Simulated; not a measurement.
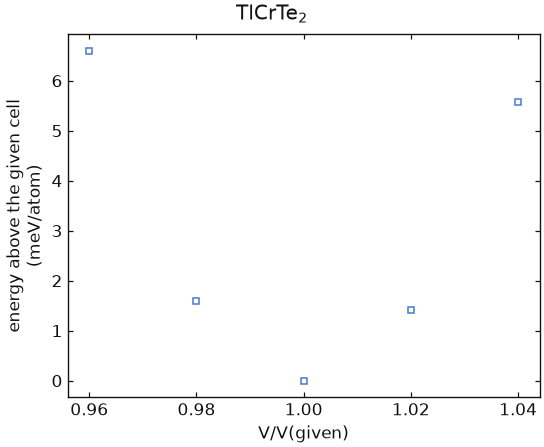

The plot gives the computed energy above the given cell against V/V(given) for TlCrTe₂, space group P-3m1 (No. 164).

Starting cell:
```
Cr Te Tl
1.0
     4.02396    0.00000    0.00000
    -2.01198    3.48485    0.00000
     0.00000    0.00000    7.79737
Cr Te Tl
1 2 1
Direct
  0.00000 0.00000 0.50000
  0.66667 0.33333 0.68232
  0.33333 0.66667 0.31768
  0.00000 0.00000 0.00000
```

Calculation: plane-wave density functional theory, PAW datasets, Gaussian smearing 0.05 eV: equation of state, the given zero-pressure cell scaled in volume with shape and atoms relaxed. Level: PBEsol, collinear spin, no spin-orbit coupling. The state reached is ferromagnetic.

```json
{"setting": "exact exchange fraction", "value": "0"}
{"setting": "fraction rule", "value": "fixed"}
{"setting": "exchange screening", "value": "0 1/Å"}
{"setting": "wave cutoff", "value": "420 eV"}
{"setting": "k mesh", "value": "6×6×4"}
```

V(given) is 27.34 Å³/atom.

### Where does the curve of the energy above the given cell have its lowest point?

The lowest computed point is at V/V(given) 1.00 (0.00 meV/atom).

### What does the calculation give for the bulk modulus?

44.4 GPa.

Limits of the calculation: no spin-orbit coupling, which matters for these elements.

The computed values:

| V/V(given) | energy above the given cell (meV/atom) |
| --- | --- |
| 0.96 | 6.60 |
| 0.98 | 1.59 |
| 1.00 | 0.00 |
| 1.02 | 1.41 |
| 1.04 | 5.57 |

Cost: 5 of the runs behind this (PBEsol fixed-volume relaxation; inputs of 4 atoms) needed 7.9 to 19 s of wall time each (median 16 s), on 4 threads of Arm Neoverse V1. Launch command: `dft run input.yaml --threads 4 --pin off --max-ram 8192MiB --backend cpu --events-out ev --progress --plain --runs-dir out`. The hosts were shared, so the times are rough. The program was a development build.
